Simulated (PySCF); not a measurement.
# CS (carbon monosulfide) at M06-2X/STO-3G

What is the energy change on altering one bond length of CS (carbon monosulfide) at M06-2X/STO-3G? Input form: a Python script.

The calculation is run with PySCF 2.14.0.

**What was measured.**

NIST CCCBDB quotes, for the gas: dipole moment 1.98 D.

The runs below try to reproduce these values; the comparison stands at the end.

## Step 1: Starting point

The species is CS (2 atoms), typed as a singlet with charge 0. As SMILES, `[C-]#[S+]`. The bond length is the measured one.

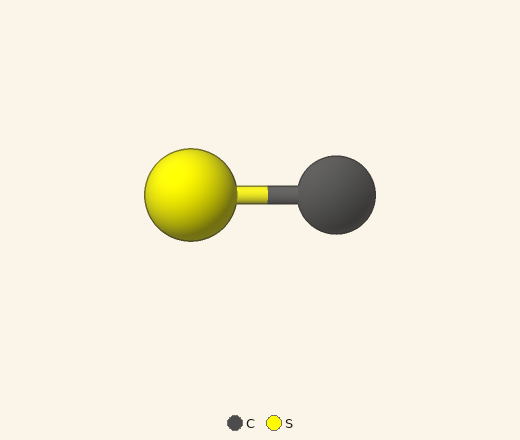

Viewed from a chosen angle; carbon dark grey, sulfur yellow.

## Step 2: A single-point energy at M06-2X/STO-3G

Contents of calc.py:

```python
# carbon monosulfide
from pyscf import gto, dft

molecule = gto.Mole()
molecule.atom = [
    ('C', (0.000000, 0.000000, 0.000000)),
    ('S', (0.000000, 0.000000, 1.534941)),
]
molecule.max_memory = 1860
molecule.verbose = 4
molecule.basis = 'sto-3g'
molecule.spin = 0
molecule.build()

mf = dft.RKS(molecule, xc='m06-2x')
mf.grids.level = 5
mf.conv_tol = 1e-10
mf.kernel()
if not mf.converged:
    mf = mf.newton().run(mf.mo_coeff, mf.mo_occ)

energy = mf.e_tot
print('E(%s) = %.9f' % ('M06-2X', energy))
```

Command:

```bash
$ OMP_NUM_THREADS=1 python calc.py
```

Standard output:

```text
PySCF version 2.14.0

[INPUT] num. atoms = 2
[INPUT] num. electrons = 22
[INPUT] charge = 0
[INPUT] spin (= nelec alpha-beta = 2S) = 0
[INPUT] symmetry False subgroup None
[INPUT] Mole.unit = angstrom
[INPUT] Symbol           X                Y                Z      unit          X                Y                Z       unit  Magmom
[INPUT]  1 C      0.000000000000   0.000000000000   0.000000000000 AA    0.000000000000   0.000000000000   0.000000000000 Bohr   0.0
[INPUT]  2 S      0.000000000000   0.000000000000   1.534941000000 AA    0.000000000000   0.000000000000   2.900618107366 Bohr   0.0

nuclear repulsion = 33.0963940948349
number of shells = 8
number of NR pGTOs = 42
number of NR cGTOs = 14
basis = sto-3g
ecp = {}

******** <class 'pyscf.dft.rks.RKS'> ********
method = RKS
initial guess = minao
damping factor = 0
level_shift factor = 0
DIIS = <class 'pyscf.scf.diis.CDIIS'>
diis_start_cycle = 1
diis_space = 8
diis_damp = 0
SCF conv_tol = 1e-10
SCF conv_tol_grad = None
SCF max_cycles = 50
direct_scf = True
direct_scf_tol = 1e-13
XC library pyscf.dft.libxc version 7.0.0
    S. Lehtola, C. Steigemann, M. J.T. Oliveira, and M. A.L. Marques.,  SoftwareX 7, 1–5 (2018)
XC functionals = m06-2x
    Y. Zhao and D. G. Truhlar.,  Theor. Chem. Acc. 120, 215 (2008)
    Y. Zhao and D. G. Truhlar.,  Theor. Chem. Acc. 120, 215 (2008)
radial grids:
    Treutler-Ahlrichs [JCP 102, 346 (1995); DOI:10.1063/1.469408] (M4) radial grids

becke partition: Becke, JCP 88, 2547 (1988); DOI:10.1063/1.454033
pruning grids: <function nwchem_prune>
grids dens level: 5
symmetrized grids: False
atomic radii adjust function: <function treutler_atomic_radii_adjust>
small_rho_cutoff = 0
Set gradient conv threshold to 1e-05
Initial guess from minao.
tot grids = 86032
init E= -431.201486804687
  HOMO = -0.243493417664042  LUMO = 0.0101393747710513  gap/eV = 6.90170
cycle= 1 E= -431.31129998905  delta_E= -0.11  |g|= 0.206  |ddm|= 2.19
  HOMO = -0.27565348682573  LUMO = 0.093351204962877  gap/eV = 10.04113
cycle= 2 E= -431.267473695216  delta_E= 0.0438  |g|= 0.434  |ddm|= 0.732
  HOMO = -0.242094488458742  LUMO = 0.119526468928952  gap/eV = 9.84021
cycle= 3 E= -431.325034216278  delta_E= -0.0576  |g|= 0.00461  |ddm|= 0.491
  HOMO = -0.24274730719253  LUMO = 0.121013844908119  gap/eV = 9.89845
cycle= 4 E= -431.325040074809  delta_E= -5.86e-06  |g|= 0.000887  |ddm|= 0.00561
  HOMO = -0.242836725911975  LUMO = 0.121018315100783  gap/eV = 9.90100
cycle= 5 E= -431.325040311425  delta_E= -2.37e-07  |g|= 8.09e-05  |ddm|= 0.0012
  HOMO = -0.242843415484145  LUMO = 0.121011002327599  gap/eV = 9.90098
cycle= 6 E= -431.325040314201  delta_E= -2.78e-09  |g|= 4.54e-06  |ddm|= 0.000213
  HOMO = -0.2428436874502  LUMO = 0.121010485814096  gap/eV = 9.90098
cycle= 7 E= -431.325040314208  delta_E= -7.05e-12  |g|= 3.55e-07  |ddm|= 9.47e-06
  HOMO = -0.24284359112371  LUMO = 0.121010585014441  gap/eV = 9.90098
Extra cycle  E= -431.325040314207  delta_E= 3.41e-13  |g|= 6.56e-07  |ddm|= 1.2e-06
converged SCF energy = -431.325040314207
E(M06-2X) = -431.325040314
```

Wall time 1.5 s (1 thread of Arm Neoverse V1, shared host); peak memory 0.16 GiB.

## Step 3: The distorted shape at the same level

Contents of run.py:

```python
from pyscf import gto, dft

molecule = gto.M(
    atom=[
    ('C', (0.000000, 0.000000, -0.767459)),
    ('S', (0.000000, 0.000000, 1.534941)),
],
    max_memory=1860,
    spin=0,
    verbose=3,
    basis='sto-3g',
)

mf = dft.RKS(molecule)
mf.xc = 'm06-2x'
mf.conv_tol = 1e-10
mf.grids.level = 5
mf.kernel()
if not mf.converged:
    mf = mf.newton().run(mf.mo_coeff, mf.mo_occ)

etot = mf.e_tot
print('E = %.10f Eh' % etot)
```

Command:

```bash
$ OMP_NUM_THREADS=1 python run.py
```

Standard output:

```text
converged SCF energy = -431.073088640237
E = -431.0730886402 Eh
```

It took 2 s on 1 thread of Arm Neoverse V1, shared host; peak memory 0.16 GiB.

## Step 4: Outcome

At M06-2X/STO-3G:

| quantity | value |
| --- | --- |
| first shape: total energy | -431.32504 Eh |
| first shape: dipole moment | 1.37 D |
| first shape: HOMO energy | -6.61 eV |
| first shape: LUMO energy | 3.29 eV |
| first shape: HOMO–LUMO gap | 9.90 eV |
| distorted shape: total energy | -431.07309 Eh |
| distorted shape: dipole moment | 0.75 D |
| distorted shape: HOMO energy | -4.19 eV |
| distorted shape: LUMO energy | 0.81 eV |
| distorted shape: HOMO–LUMO gap | 4.99 eV |
| energy change with the C1–S2 bond stretched from 1.535 to 2.302 Å | 6.856 eV |

With the C1–S2 bond stretched from 1.535 to 2.302 Å the energy rises by 6.86 eV (661 kJ/mol). The first shape isn't relaxed at this level, so the change isn't measured from a minimum. A restricted reference can't describe the breaking bond well at this length. Experiment gives 1.98 D for the dipole moment (NIST CCCBDB), so the computed value is 0.61 D (31 %) too low.
